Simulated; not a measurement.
# Electron–phonon coupling of Nb on finer and finer meshes

Nb, cubic, space group Im3̄m (No. 229), with a = 3.309 Å. Computed with PBE. λ is the coupling constant of electrons and phonons, and the mesh of the coupling is the one on which the scattering of electrons was summed.

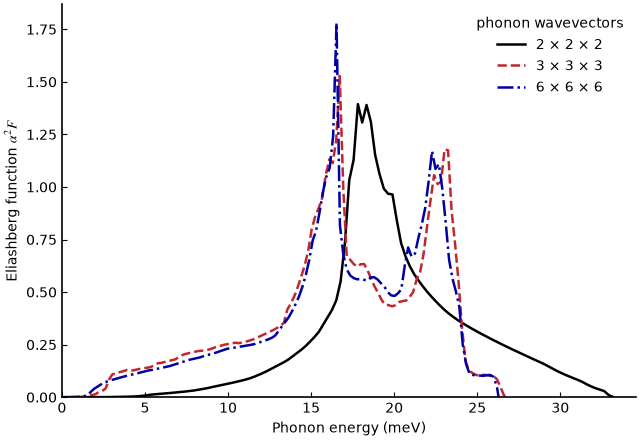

| phonon wavevectors | k-points | mesh of the coupling | λ | resistivity at 300 K (μΩ cm) |
| --- | --- | --- | --- | --- |
| 2 × 2 × 2 | 6 × 6 × 6 | 12 × 12 × 12 | 0.936 | 11.8 |
| 3 × 3 × 3 | 9 × 9 × 9 | 16 × 16 × 16 | 1.462 | 18.8 |
| 6 × 6 × 6 | 24 × 24 × 24 | 32 × 32 × 32 | 1.399 | 17.8 |

From the coarsest to the finest set of meshes λ goes from 0.936 to 1.399; the last step changes it by 4.3 %. The meshes of electrons and phonons grow together, so the change belongs to both. How far the last value still is from that of endlessly fine meshes can't be read off these runs.

Wall times of the underlying runs (DFPT phonons and electron-phonon coupling, PBE, Nb, 1 atom, cutoff 420 eV), all on 8 threads of Arm Neoverse V1, shared host:

| k-mesh | q-mesh | dense mesh | wall time |
| --- | --- | --- | --- |
| 6×6×6 | 2×2×2 | 12×12×12 | 11 s |
| 9×9×9 | 3×3×3 | 16×16×16 | 41 s |
| 24×24×24 | 6×6×6 | 32×32×32 | 17 min |
